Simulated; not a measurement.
C: single-point calculation

C (slab, 10 atoms in the cell), computed with DFT PBE, scalar-relativistic, plane waves, PAW, PAW set soft_1, no spin polarisation.

The structure derives from a Materials Project entry. Figures and captions count atoms from 1; the log counts them from 0 in places.

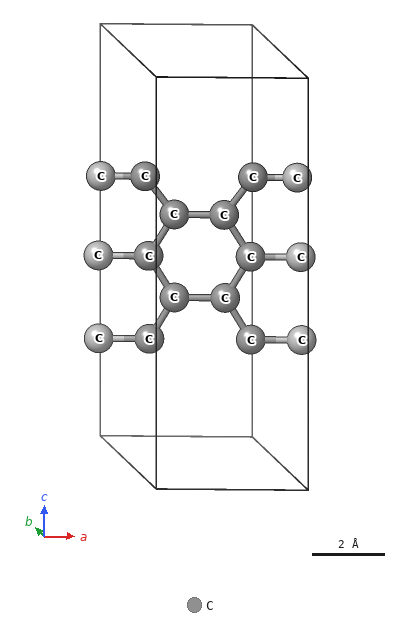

**Figure 1.** The input geometry (ball-and-stick view of the cell of the calculation, with the vacuum cut short, seen slightly off an axis; neighbours outside the cell are drawn fainter). An atom can appear more than once, as a periodic image. Near neighbours in the periodic cell (some may lie outside the picture): C has 2 C at 1.24 to 1.42 Å; C has 3 C at 1.39 to 1.44 Å.

Input file
```yaml
crystal:
  lattice:
    - [4.2718357703, 0.0, 0.0]
    - [-2.1359178851, 8.6110540208, 0.0]
    - [0.0, 0.0, 21.7788018017]
  atoms:
    - { symbol: C, position: [0.1564123854, 0.9794914374, 0.1836648332] }
    - { symbol: C, position: [0.823079052, 0.9794914374, 0.1836648332] }
    - { symbol: C, position: [0.6461581041, 0.9589828748, 0.2397038187] }
    - { symbol: C, position: [0.3128247707, 0.9589828748, 0.2397038187] }
    - { symbol: C, position: [0.1338042997, 0.9383829232, 0.2956575719] }
    - { symbol: C, position: [0.8045779685, 0.9383827251, 0.2956575751] }
    - { symbol: C, position: [0.6222261961, 0.9176688953, 0.3518722096] }
    - { symbol: C, position: [0.2954420885, 0.9176689045, 0.3518721269] }
    - { symbol: C, position: [0.0947394968, 0.8987958534, 0.403088809] }
    - { symbol: C, position: [0.8040524346, 0.8987951336, 0.4030892921] }
basis:
  ecutwfc: 420
kpoints:
  mp_grid: { grid: [7, 3, 1] }
hamiltonian:
  xc: pbe
  pseudopotentials: { kind: paw, paw: { folder: soft_1 } }
scf:
  occupations: { method: gaussian, width: 0.1 }
output:
  forces: true
  eigenvalues: true
efield:
  axis: 3
  dipole_correction: true
  ramp_width: 0.04
```

Command:
```bash
dft run input.yaml --threads 1 --pin off --max-ram 3072MiB --backend cpu --events-out ev --progress --plain --runs-dir out
```

What the program printed
```
Warning: the atoms were moved onto the symmetric positions of the space group found under crystal.symmetry.tolerance 1.0e-5 (fractional; no operation is sought that the atoms, as they stand in a round, miss by more than twice it, and no atom is moved by as much as it), and the run uses the moved positions. Before a round's move an operation carried an atom to 1.66e-5 Å from where it should land, the largest such distance. Atom 8 (counting from 0) moved farthest, by 9.76e-6 Å; the longest move in fractions of the cell, of whichever atom, is 0.20 of the tolerance, in 1 round. To run the atoms as typed, lower crystal.symmetry.tolerance until the operations that they miss are no longer found, or set crystal.symmetry.detect: false (a key that needs symmetry detection or time reversal refuses this as the deck is read). The positions used, in the order of the run's atom list: position: [0.15641238540000002, 0.9794914374, 0.1836648332]; position: [0.823079052, 0.9794914374, 0.1836648332]; position: [0.6461581041, 0.9589828748, 0.2397038187]; position: [0.3128247707000001, 0.9589828748, 0.2397038187]; position: [0.13380452814999996, 0.93838282415, 0.2956575735]; position: [0.8045782960000001, 0.93838282415, 0.2956575735]; position: [0.6222265060500001, 0.9176688999, 0.35187216825]; position: [0.29544239385, 0.9176688998999999, 0.35187216825]; position: [0.09474109790000006, 0.8987954935, 0.40308905055]; position: [0.8040543955999999, 0.8987954935, 0.40308905055]; The lattice was moved too: crystal.lattice keeps the space group found at crystal.symmetry.tolerance 1.0e-5 only nearly: the operation that it misses by the most changes a squared length by the fraction 1.16e-11. The run uses the lattice that is a stretch of the typed one, with no rotation, onto the one that keeps every operation to a double's rounding (on a very oblique basis the stretch itself rounds by more); the deck's lattice vector that moved farthest moved by 2.58e-11 Å. To run the lattice as typed, set crystal.symmetry.detect: false, as for the atoms. crystal.lattice made exact, in Å and degrees: [[4.2718357703, -1.2402135801865639e-11, 0.0], [-2.135917885125, 8.6110540208062, 0.0], [0.0, 0.0, 21.7788018017]]. Pasted over the deck's crystal.lattice, beside positions in fractional coordinates, it runs the same cell (given as lengths and angles, that cell in the form's own orientation, a rigid turn of the misfit's size from the one run here, for which a checkpoint.post_process_only pass over this run's state can be refused: where this run relaxes nothing, give such a pass this deck's own crystal.lattice, as typed; behind a relaxation, as crystal.lattice, the state's own cell, identity.cell in its checkpoint.json), and a matrix so pasted ends this notice, except on a very skew basis of the lattice, where the rounding of the pasted numbers themselves can read as a misfit: the cell is then moved again, and that move is told again. The lattice as run is in this notice's lattice.as_run_ang field (Run.prep()["deck_notices"] in Python, the deck_notice line of an events file, deck_notices of dft run --dry-run=json, or deck_notices in record.json in the deck's checkpoint.write directory).
Warning: crystal.symmetry: narrowed to the stabiliser of the k-point mesh — unitary ops 2 → 1; excluded 1 operation that carries a point of the 7×3×1 mesh (shift [0, 0, 0]) off the mesh (the run samples exactly the mesh kpoints.mp_grid names, as under crystal.symmetry.detect: false, and its converged state has the mesh's symmetry, not the crystal's; ε∞, the Born charges and the force constants of a linear response (`dielectric:` by the response, `phonons.method: dfpt`) are averaged over those of the crystal's operations that the state keeps within a tolerance, where `mesh_tensors`, `unaveraged_element` or `gamma_mean_max_change_ev_ang2` stands beside them; a row that `dielectric.field_direction` solves alone is averaged likewise, with nothing beside; a Γ-centred mesh of equal divisions is mapped onto itself by every operation and keeps the whole group, as does a half-shifted one under kpoints.further_shifts: images)
Engine: dft, aarch64-unknown-linux-gnu
Pseudopotentials: kind: paw
Pseudopotential: C, paw, valence charge 4, recommended cutoff 420 eV (normal), [file]
Functional definition: PBE
  parameter kappa = 0.804
  parameter beta = 0.06672455060314922
  exchange = pbe_x(kappa = kappa, mu = beta*pi^2/3)
  correlation = pbe_c(beta = beta)
Crystal: 10 atoms, lattice volume = 801.133 Å³
Basis set: ecut = 420 eV, 15631 PW (Γ), exchange–correlation on 60×120×300 points (8 copies of the dense FFT grid, shifted against one another)
Bands: 30, of which v1, the nominal top of the filled ones, is band 20 counted from 1 (19 counted from 0)
Symmetry: 1 space group operations
k-points: 11 of 21 (time reversal used)
Non-local potential: C, projectors of the file, l = 0: 2, l = 1: 2, l = 2: 1
PAW form: soft (Blöchl's): semilocal exchange-correlation on the pseudo side does not see the compensation charge
PAW one-centre angular grid: C, 110 points (default); XC on 64 Gauss nodes
Initial density: superposition of atomic densities (neutral atoms: chi_scale 0, normalization atom)
Initial wavefunctions: pseudopotential atomic-orbital guess
Functional: x = pbe(κ = 0.804, μ = 0.2195149727645171), c = pbe(β = 0.06672455060314922)
SCF iter   1: F=—  HF=-2506.060759 eV  |F-HF|=—  |Δ(HF+E_count)|=         —  Δρ=4.38e-2  dr2=1.53e1  ethr=3.10e-3  p=-0.000 e·Å  D=-1.04e-7 V/Å  ΔV_dip=0.00 eV  dr2_dipole=2.31e-3  V_vac-E_F(+/−)=8.27/8.27 eV  ⟨swp⟩=8.5  Hψ=1973  notcnv=0  defer=12
efield: sawtooth ramp at fractional position 0.7734 (placed from the atoms, in the widest stretch of the axis that holds none; the zero of the levels goes with the place), width 0.0400; the density the first Hamiltonian is built on has a dipole p = -0.000 e·Å; the dipole correction subtracts the counter field D = -1.04e-7 V/Å, which shifts the + side's vacuum level by +0.00 eV against the − side's; the planar-averaged density in the ramp window peaks in size at 2.6e-7 e/Å³
preconditioner: auto → LDOS  [insulator: Δε(μ)=0.842 eV  Ē_g=13.423 eV  σ=0.100 eV  W_gap=0.57  n_scr=62 (ndim 8)  ℏωp=8.1 eV  f_vac=0.788  D(μ)=4.34/eV (n_scr^D=16)  ε∞_Penn≈1.4  β→1.0]
SCF iter   2: F=—  HF=-2500.174152 eV  |F-HF|=—  |Δ(HF+E_count)|=    5.89e0  Δρ=1.72e-2  dr2=2.46e0  ethr=3.10e-3  p=0.372 e·Å  D=8.41e-2 V/Å  ΔV_dip=-1.83 eV  dr2_dipole=1.26e-1  V_vac-E_F(+/−)=4.78/6.61 eV  ⟨swp⟩=4.1  Hψ=954  notcnv=0  defer=46
SCF iter   3: F=—  HF=-2499.955924 eV  |F-HF|=—  |Δ(HF+E_count)|=   2.18e-1  Δρ=6.15e-3  dr2=4.52e-1  ethr=3.10e-3  p=0.212 e·Å  D=4.79e-2 V/Å  ΔV_dip=-1.04 eV  dr2_dipole=1.50e-2  V_vac-E_F(+/−)=5.51/6.55 eV  ⟨swp⟩=3.1  Hψ=721  notcnv=0  defer=58
SCF iter   4: F=—  HF=-2499.853994 eV  |F-HF|=—  |Δ(HF+E_count)|=   1.02e-1  Δρ=2.69e-3  dr2=1.22e-1  ethr=1.13e-3  p=0.209 e·Å  D=4.73e-2 V/Å  ΔV_dip=-1.03 eV  dr2_dipole=1.74e-2  V_vac-E_F(+/−)=5.39/6.42 eV  ⟨swp⟩=2.1  Hψ=506  notcnv=0  defer=58
SCF iter   5: F=—  HF=-2499.845850 eV  |F-HF|=—  |Δ(HF+E_count)|=   8.14e-3  Δρ=1.59e-3  dr2=5.82e-2  ethr=3.06e-4  p=0.193 e·Å  D=4.37e-2 V/Å  ΔV_dip=-0.95 eV  dr2_dipole=8.97e-3  V_vac-E_F(+/−)=5.35/6.30 eV  ⟨swp⟩=2.6  Hψ=573  notcnv=0  defer=56
SCF iter   6: F=—  HF=-2499.838895 eV  |F-HF|=—  |Δ(HF+E_count)|=   6.95e-3  Δρ=8.37e-4  dr2=2.02e-2  ethr=1.45e-4  p=0.176 e·Å  D=3.98e-2 V/Å  ΔV_dip=-0.87 eV  dr2_dipole=4.62e-3  V_vac-E_F(+/−)=5.35/6.22 eV  ⟨swp⟩=2.4  Hψ=392  notcnv=0  defer=56
SCF iter   7: F=—  HF=-2499.836750 eV  |F-HF|=—  |Δ(HF+E_count)|=   2.14e-3  Δρ=4.16e-4  dr2=5.13e-3  ethr=5.04e-5  p=0.154 e·Å  D=3.48e-2 V/Å  ΔV_dip=-0.76 eV  dr2_dipole=9.75e-4  V_vac-E_F(+/−)=5.41/6.16 eV  ⟨swp⟩=1.6  Hψ=332  notcnv=0  defer=56
SCF iter   8: F=—  HF=-2499.836235 eV  |F-HF|=—  |Δ(HF+E_count)|=   5.15e-4  Δρ=1.88e-4  dr2=3.72e-4  ethr=1.28e-5  p=0.142 e·Å  D=3.22e-2 V/Å  ΔV_dip=-0.70 eV  dr2_dipole=2.22e-5  V_vac-E_F(+/−)=5.46/6.16 eV  ⟨swp⟩=1.7  Hψ=310  notcnv=0  defer=56
SCF iter   9: F=—  HF=-2499.836309 eV  |F-HF|=—  |Δ(HF+E_count)|=   7.36e-5  Δρ=5.97e-5  dr2=8.79e-5  ethr=9.29e-7  p=0.142 e·Å  D=3.21e-2 V/Å  ΔV_dip=-0.70 eV  dr2_dipole=8.70e-6  V_vac-E_F(+/−)=5.48/6.18 eV  ⟨swp⟩=2.1  Hψ=453  notcnv=0  defer=56
SCF iter  10: F=—  HF=-2499.836252 eV  |F-HF|=—  |Δ(HF+E_count)|=   5.63e-5  Δρ=2.06e-5  dr2=3.80e-6  ethr=2.20e-7  p=0.141 e·Å  D=3.19e-2 V/Å  ΔV_dip=-0.70 eV  dr2_dipole=7.30e-8  V_vac-E_F(+/−)=5.48/6.18 eV  ⟨swp⟩=2.5  Hψ=477  notcnv=0  defer=56
SCF iter  11: F=—  HF=-2499.836257 eV  |F-HF|=—  |Δ(HF+E_count)|=   4.94e-6  Δρ=9.31e-6  dr2=9.33e-7  ethr=9.49e-9  p=0.142 e·Å  D=3.20e-2 V/Å  ΔV_dip=-0.70 eV  dr2_dipole=3.33e-9  V_vac-E_F(+/−)=5.49/6.18 eV  ⟨swp⟩=2.0  Hψ=458  notcnv=0  defer=56
SCF iter  12: F=—  HF=-2499.836258 eV  |F-HF|=—  |Δ(HF+E_count)|=   7.59e-7  Δρ=3.96e-6  dr2=1.46e-7  ethr=2.33e-9  p=0.142 e·Å  D=3.21e-2 V/Å  ΔV_dip=-0.70 eV  dr2_dipole=1.25e-10  V_vac-E_F(+/−)=5.49/6.18 eV  ⟨swp⟩=2.0  Hψ=445  notcnv=0  defer=56
SCF iter  13: F=-2499.836259 eV  HF=-2499.836259 eV  |F-HF|=7.08e-8  |Δ(HF+E_count)|=   3.39e-7  Δρ=1.34e-6  dr2=1.73e-8  ethr=2.50e-10  p=0.142 e·Å  D=3.21e-2 V/Å  ΔV_dip=-0.70 eV  dr2_dipole=9.33e-10  V_vac-E_F(+/−)=5.49/6.18 eV  ⟨swp⟩=24.6  Hψ=2932  notcnv=0
SCF 1 converged in 13 iterations: F = -2499.836259 eV  dr2 = 1.73e-8
  greatest PAW one-centre occupation: 0.685 electrons in one spin orbital (limit 2), on the C atom at site 9 (counted from 0), in its partial waves of l = 0
```

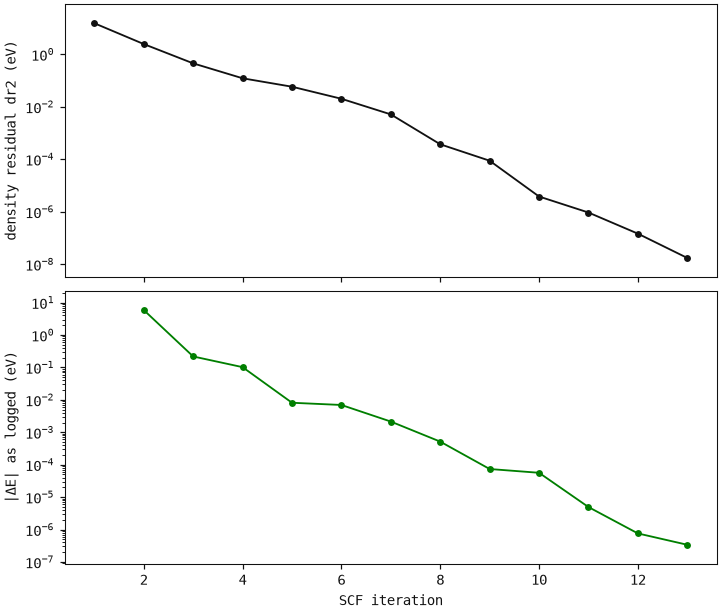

**Figure 2.** Convergence of the self-consistent field: density residual dr2 and size of the energy change against the SCF iteration. The residual falls at every step.

```
SCF converged after 13 iterations
Free energy (F): -2499.836259 eV
Harris-Foulkes:  -2499.836259 eV  (|F-HF|=7.08e-8)
Internal energy: -2499.820139 eV  (E = F + TS)
E sigma→0 (E₀):  -2499.828199 eV
Entropy (-TS):   -0.016120 eV (-1.612 meV/atom)
Fermi energy:    -4.431950 eV
Dipole field:    D = 0.032088 V/Å  (p = 0.142065 e·Å, saw-weighted, corrected)
Work function:   Φ+ = 5.4849 eV   Φ− = 6.1837 eV
Levels:          The Fermi level and band energies are counted from a zero that moves with the ramp; work functions are not
--- Per-component energies (eV) ---
  E_band       = -492.820511
  E_kinetic    = 866.293987
  E_local      = -12420.625154  (includes V_loc(G=0)·N_el)
  E_nonlocal   = 236.566420
  E_hartree    = 5734.241243
  E_xc         = -460.683493
  E_vxc        = -566.170013  (∫ρ·V_xc dr)
  E_paw        = -1000.087892  (= ΣΔE_a)
  E_vpaw       = -77.331761  (= ΣTr[D̂ρ^β])
  E_aug_tail   = 0.000169  (compensation charges beyond the density's cutoff)
  E_efield     = 0.002279  (sawtooth field / dipole correction)
  E_vefield    = -0.035151  (∫n·V_field dr)
  E_ewald      = 4544.472301
  E_smearing   = -0.016120  (= −TS)
  E_closure    = -0.000000  (closes the sum)
  Σ components = -2499.836259   (vs F -2499.836259, Δ=0.00e0)
--- Forces (eV/Å), atoms counted from 1 ---
  atom   1  C     -6.78735815    -0.16662064     1.16742562
  atom   2  C      6.78728183    -0.16660918     1.16739797
  atom   3  C     -0.40156067     0.16638935    -1.16819081
  atom   4  C      0.40158422     0.16637032    -1.16812571
  atom   5  C     -0.00145340    -0.00002341     0.00216589
  atom   6  C      0.00147931    -0.00002710     0.00218321
  atom   7  C      0.00190097     0.00085858    -0.00526231
  atom   8  C     -0.00190335     0.00084742    -0.00526895
  atom   9  C      0.00254514    -0.00063501     0.00386345
  atom  10  C     -0.00252183    -0.00064656     0.00384692
  max |Σ_I F_I| component: 9.62e-5 eV/Å
--- Band table (eV; the first three rows and the last of 11) ---
  k-point 0: bands = ["-22.8974", "-21.0726", "-18.3943", "-17.6851", "-17.0381", "-16.1401", "-15.9594", "-13.0542", "-13.0274", "-12.8480", "-10.8708", "-10.6675", "-9.4844", "-9.0952", "-9.0544", "-6.3826", "-6.2670", "-5.6226", "-5.3995", "-3.9053", "-3.3567", "-3.1930", "-2.4588", "-2.1997", "-0.1149", "0.0393", "0.8098", "1.2708", "1.8657", "1.9832"]
  k-point 1: bands = ["-22.8974", "-21.0726", "-18.3943", "-17.6850", "-17.0381", "-16.1401", "-15.9594", "-13.0542", "-13.0274", "-12.8480", "-10.8709", "-10.6674", "-9.4844", "-9.0952", "-9.0546", "-6.3828", "-6.2668", "-5.6224", "-5.3995", "-3.9056", "-3.3567", "-3.1930", "-2.4590", "-2.1997", "-0.1149", "0.3421", "1.0318", "1.1794", "1.4924", "1.7687"]
  k-point 2: bands = ["-22.7805", "-20.9633", "-18.8382", "-18.2360", "-17.1894", "-15.8279", "-15.0934", "-13.9522", "-12.6485", "-12.0601", "-10.9197", "-10.7280", "-9.4585", "-9.0757", "-8.9253", "-6.3589", "-6.3575", "-6.1650", "-5.6020", "-4.7933", "-3.4047", "-2.4590", "-2.4379", "-1.6050", "-0.3313", "0.2186", "0.9922", "1.4480", "2.0394", "2.0912"]
  k-point 10: bands = ["-21.8656", "-21.0315", "-20.0808", "-19.2430", "-17.6873", "-15.5078", "-14.3734", "-12.4389", "-12.1789", "-11.1080", "-10.6947", "-10.2527", "-9.6056", "-9.4416", "-8.6476", "-7.9066", "-7.0750", "-6.5516", "-5.9558", "-5.3045", "-4.4319", "-3.4405", "-1.2335", "-0.3131", "1.1978", "1.5465", "1.7635", "2.3320", "2.7882", "3.0091"]
```

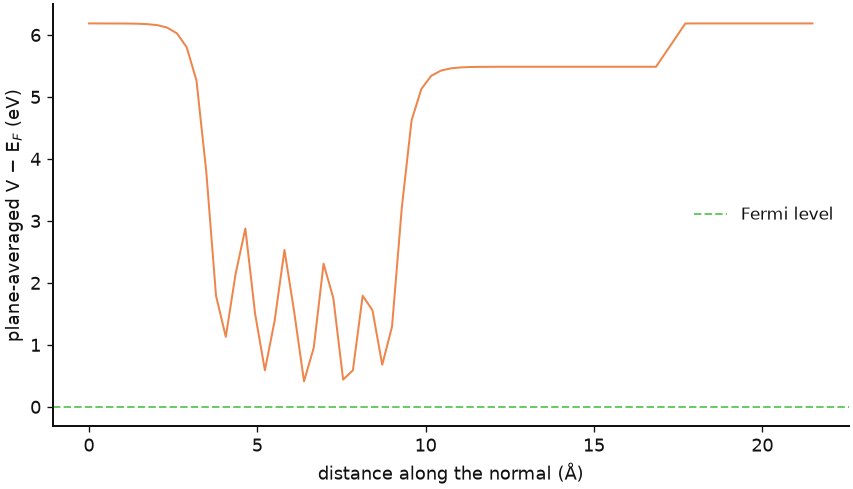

**Figure 3.** Plane average of the electrostatic potential energy of an electron across the cell, from the Fermi level. The vacuum level lies 5.48 eV above the Fermi level on the upper side and 6.18 eV on the lower.

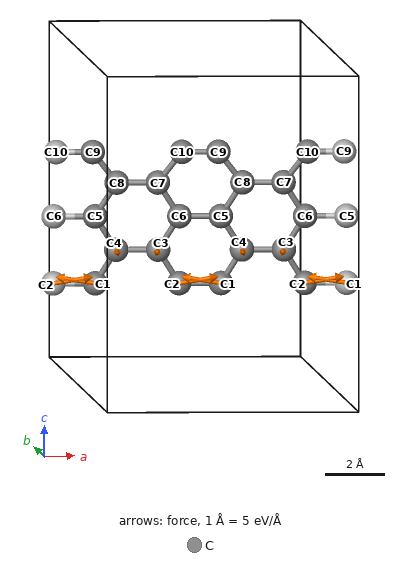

**Figure 4.** Forces on the atoms as orange arrows (ball-and-stick view of the 2 repeat of the cell, with the vacuum cut short, seen slightly off an axis; neighbours outside the cell are drawn fainter; atoms are numbered from 1 in the order of the input); the smallest are left out. The largest act on C1, C2 (6.89 eV/Å). The geometry is not a stationary point of this energy.

Key numbers

| quantity | value |
| --- | --- |
| outcome | converged |
| electrons treated | 40 |
| free energy | −2499.8363 eV |
| work function, top face | 5.48 eV |
| work function, bottom face | 6.18 eV |
| Fermi energy | −4.432 eV |
| gap on the k-point mesh | none (metallic) |
| work function (upper face) | 5.48 eV |
| largest force (length of the vector) | 6.889 eV/Å |
| hardware | 1 thread of Arm Neoverse V2, 24 GiB of memory available, shared host |
| wall time | 26 s |
| peak memory | 0.67 GiB |

Remarks

Warnings of the run: the structure was made exactly symmetric; the k-point mesh lowers the symmetry that the run can use.
